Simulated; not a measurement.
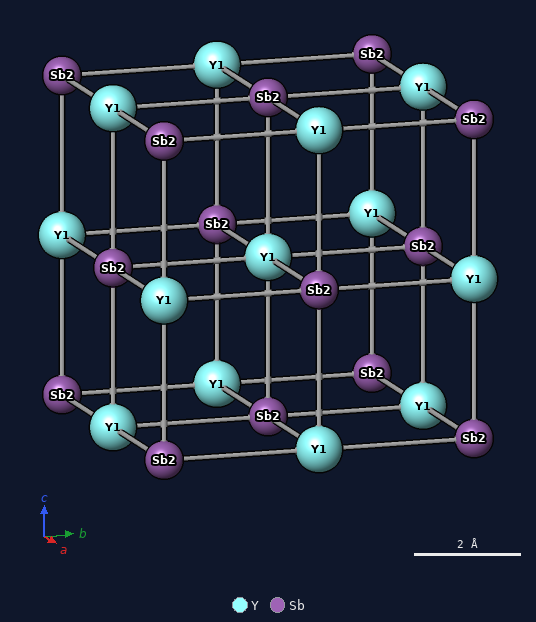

Fig. 1: The structure as given in the input (ball-and-stick view of the cell 4 times as large as that of the calculation, set on its symmetry axes, seen slightly off an axis; atoms are numbered from 1 in the order of the input). Near neighbours in the crystal (not all of them lie inside the picture): Y has 6 Sb at 3.10 Å; Sb has 6 Y at 3.10 Å.

# Run report: YSb, single-point calculation

YSb (Fm-3m, 2 atoms in the cell), computed with DFT, PBE, plane waves, PAW, no spin polarisation.

The structure derives from an entry of the Crystallography Open Database. Figures and captions count atoms from 1; the log counts them from 0 in places.

Input file
```yaml
crystal:
  lattice:
    - [0.0, 3.1022232659, 3.1022232659]
    - [3.1022232659, 0.0, 3.1022232659]
    - [3.1022232659, 3.1022232659, 0.0]
  atoms:
    - { symbol: "Y", position: [0.5, 0.5, 0.5] }
    - { symbol: Sb, position: [0.0, 0.0, 0.0] }
basis:
  ecutwfc: 420
kpoints:
  mp_grid: { grid: [6, 6, 6] }
  band_path:
    path:
      - [[0.0, 0.0, 0.0], [0.5, 0.0, 0.5], [0.625, 0.25, 0.625]]
      - [[0.375, 0.375, 0.75], [0.0, 0.0, 0.0], [0.5, 0.5, 0.5], [0.5, 0.25, 0.75], [0.5, 0.0, 0.5]]
    npoints: 14
hamiltonian:
  xc: pbe
scf:
  occupations: { method: fermi_dirac, width: 0.15 }
  n_extra_bands: 6
output:
  forces: true
  stress: true
  eigenvalues: true
  populations: true
  dos: { projected: true, de: 0.02, nscf_kmesh: { grid: [9, 9, 9] } }
  bader: true
  write_density: true
  write_potential: true
  elf: true
  volumetric_format: npy
```

Machine: 1 thread of Intel Xeon @ 3.00GHz (Skylake/Cascade Lake), 64 GiB of memory available, shared host.

Launched with:
```bash
dft run input.yaml --threads 1 --pin off --max-ram 2560MiB --backend cpu --events-out ev --progress --plain --runs-dir out
```

Output
```
scf.n_extra_bands = 6 over 13 filled bands (N_el = 26.0): the run solves 19 bands
Engine: dft, x86_64-unknown-linux-gnu
Pseudopotentials: kind: paw
Pseudopotential: Y, paw, valence charge 11, recommended cutoff 420 eV (normal), Y.paw
Pseudopotential: Sb, paw, valence charge 15, recommended cutoff 420 eV (normal), Sb.paw
Functional definition: PBE
  parameter kappa = 0.804
  parameter beta = 0.06672455060314922
  exchange = pbe_x(kappa = kappa, mu = beta*pi^2/3)
  correlation = pbe_c(beta = beta)
Crystal: 2 atoms, lattice volume = 59.710 Å³
Basis set: ecut = 420 eV, 1211 PW (Γ), exchange–correlation on 60×60×60 points (8 copies of the dense FFT grid, shifted against one another)
Bands: 19, of which v1, the nominal top of the filled ones, is band 13 counted from 1 (12 counted from 0)
Symmetry: 48 space group operations
Space group: Fm-3m (ITA 225), of the structure as read, at distance tolerance 3.9e-5 Å
k-points: 16 of 216
Non-local potential: Y, projectors of the file, l = 0: 3, l = 1: 2, l = 2: 2, l = 3: 1
Non-local potential: Sb, projectors of the file, l = 0: 2, l = 1: 2, l = 2: 2, l = 3: 2
PAW form: soft (Blöchl's): semilocal exchange-correlation on the pseudo side does not see the compensation charge
PAW one-centre angular grid: Y, 590 points (default); XC on 64 Gauss nodes
PAW one-centre angular grid: Sb, 590 points (default); XC on 64 Gauss nodes
Initial density: superposition of atomic densities (neutral atoms: chi_scale 0, normalization atom), corrected by the library's trained network
Initial wavefunctions: pseudopotential atomic-orbital guess
Functional: x = pbe(κ = 0.804, μ = 0.2195149727645171), c = pbe(β = 0.06672455060314922)
SCF iter   1: F=—  HF=-10335.529843 eV  |F-HF|=—  |Δ(HF+E_count)|=         —  Δρ=1.10e-3  dr2=6.73e-4  ethr=1.77e-3  ⟨swp⟩=5.6  Hψ=1487  notcnv=0
preconditioner: auto → none  [insulator: Δε(μ)=0.710 eV  Ē_g=7.195 eV  σ=0.150 eV  W_gap=0.60  n_scr=14 (ndim 8)  ℏωp=13.6 eV  f_vac=0.000  D(μ)=0.33/eV (n_scr^D=0)  ε∞_Penn≈4.6]
SCF iter   2: F=—  HF=-10335.528887 eV  |F-HF|=—  |Δ(HF+E_count)|=   9.56e-4  Δρ=6.23e-4  dr2=2.53e-4  ethr=2.59e-6  ⟨swp⟩=2.1  Hψ=638  notcnv=0
SCF iter   3: F=—  HF=-10335.528845 eV  |F-HF|=—  |Δ(HF+E_count)|=   4.21e-5  Δρ=3.19e-4  dr2=2.81e-5  ethr=9.74e-7  ⟨swp⟩=2.9  Hψ=476  notcnv=0
SCF iter   4: F=—  HF=-10335.528890 eV  |F-HF|=—  |Δ(HF+E_count)|=   4.45e-5  Δρ=9.10e-5  dr2=2.98e-6  ethr=1.08e-7  ⟨swp⟩=2.0  Hψ=495  notcnv=0
SCF iter   5: F=—  HF=-10335.528889 eV  |F-HF|=—  |Δ(HF+E_count)|=   6.78e-7  Δρ=3.01e-5  dr2=4.08e-7  ethr=1.15e-8  ⟨swp⟩=2.2  Hψ=450  notcnv=0
SCF iter   6: F=-10335.528889 eV  HF=-10335.528889 eV  |F-HF|=5.01e-9  |Δ(HF+E_count)|=   1.54e-8  Δρ=4.23e-6  dr2=5.21e-9  ethr=3.85e-10  ⟨swp⟩=9.8  Hψ=2006  notcnv=0
SCF 1 converged in 6 iterations: F = -10335.528889 eV  dr2 = 5.21e-9
  greatest PAW one-centre occupation: 0.995 electrons in one spin orbital (limit 2), on the Sb atom at site 1 (counted from 0), in its partial waves of l = 2
```

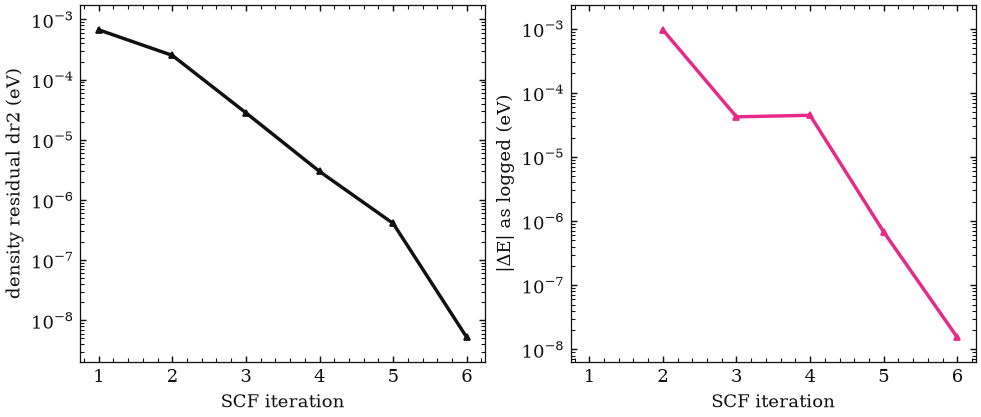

Fig. 2: Convergence of the self-consistent field: density residual dr2 and size of the energy change against the SCF iteration. The residual falls at every step.

```
NSCF: frozen V_eff on 86 k-points
NSCF: frozen V_eff on 35 k-points
SCF converged after 6 iterations
Free energy (F): -10335.528889 eV
Harris-Foulkes:  -10335.528889 eV  (|F-HF|=5.01e-9)
Internal energy: -10335.502231 eV  (E = F + TS)
E sigma→0 (E₀):  -10335.515560 eV
Entropy (-TS):   -0.026658 eV (-13.329 meV/atom)
Fermi energy:    9.882140 eV
--- Per-component energies (eV) ---
  E_band       = -274.051005
  E_kinetic    = 512.994998
  E_local      = -2223.980636  (includes V_loc(G=0)·N_el)
  E_nonlocal   = 412.982657
  E_hartree    = 935.695626
  E_xc         = -312.617543
  E_vxc        = -296.570918  (∫ρ·V_xc dr)
  E_paw        = -7402.411562  (= ΣΔE_a)
  E_vpaw       = -550.865629  (= ΣTr[D̂ρ^β])
  E_aug_tail   = 0.000001  (compensation charges beyond the density's cutoff)
  E_ewald      = -2258.165771
  E_smearing   = -0.026658  (= −TS)
  E_closure    = -0.000000  (closes the sum)
  Σ components = -10335.528889   (vs F -10335.528889, Δ=0.00e0)
--- Forces (eV/Å), atoms counted from 1 ---
  atom   1  Y      0.00000000    -0.00000000     0.00000000
  atom   2  Sb    -0.00000000     0.00000000     0.00000000
  max |Σ_I F_I| component: 2.87e-29 eV/Å
--- Stress (GPa, compression-positive) ---
       -0.000187       0.000000      -0.000000
       -0.000000      -0.000187       0.000000
        0.000000      -0.000000      -0.000187
  P = ⅓ Tr σ = -0.0002 GPa (-0.002 kbar)
--- Band table (eV; the first three rows and the last of 16) ---
  k-point 0: bands = ["-32.9702", "-18.0496", "-18.0496", "-18.0177", "-18.0177", "-18.0177", "-12.9313", "-12.9313", "-12.9313", "0.1164", "10.6493", "10.6493", "10.6493", "11.0405", "11.0405", "11.0405", "11.6169", "11.6169", "13.8091"]
  k-point 1: bands = ["-32.9691", "-18.0512", "-18.0512", "-18.0175", "-18.0170", "-18.0170", "-12.9555", "-12.9293", "-12.9293", "0.3944", "8.7200", "9.4586", "9.4586", "11.4210", "11.4210", "11.5829", "13.1678", "13.1678", "15.2829"]
  k-point 2: bands = ["-32.9667", "-18.0547", "-18.0547", "-18.0172", "-18.0155", "-18.0155", "-13.0033", "-12.9252", "-12.9252", "1.0789", "6.6951", "8.4992", "8.4992", "12.0503", "12.2109", "12.2109", "14.9618", "15.2281", "15.2281"]
  k-point 15: bands = ["-32.9644", "-18.0514", "-18.0473", "-18.0177", "-18.0142", "-18.0123", "-12.9974", "-12.9743", "-12.9573", "1.4074", "7.2602", "7.9734", "8.0070", "11.2949", "12.6519", "12.9922", "13.4711", "13.7993", "15.9135"]
--- Löwdin populations: 2 sites ---
  site symbol       q [e]
     0      Y     10.5532
     1     Sb     15.3976
  spilling = 0.001891 (of n_electrons = 26.000000)
--- Bader charges: 2 sites ---
  site symbol  charge [e]  shift [e]
     0      Y      1.6288     0.0000
     1     Sb     -1.6288     0.0000
  estimated error of the sums over rays = 4.5e-4 e
```

File bader_charges.tsv
```
# site	symbol	x_ang	y_ang	z_ang	partial_charge_e	electrons	volume_ang3	relative_density_drop	shared_charge_e	partial_wave_shift_e
# quadrature_error_electrons = 4.5e-4
0	Y	3.1022	3.1022	3.1022	1.62876	37.37124	17.61	-	1.62876	0.00000
1	Sb	0.0000	0.0000	0.0000	-1.62876	52.62876	42.10	-	-1.62876	0.00000
```

Results in brief

| quantity | value |
| --- | --- |
| outcome | converged |
| space group (tolerance 0.01 Å) | Fm-3m (225) |
| electrons treated | 26 |
| free energy | −10335.5289 eV |
| Fermi energy | 9.882 eV |
| gap on the k-point mesh | none (metallic) |
| pressure | 0.00 GPa |
| largest force (length of the vector) | under 0.001 eV/Å |
| wall time | 15 s |
| peak memory | 0.36 GiB |

Remarks

These settings are looser than, or depart from, a standard set-up, so the numbers are not reference values for this system. Results for this metal are sensitive to the k-point mesh.
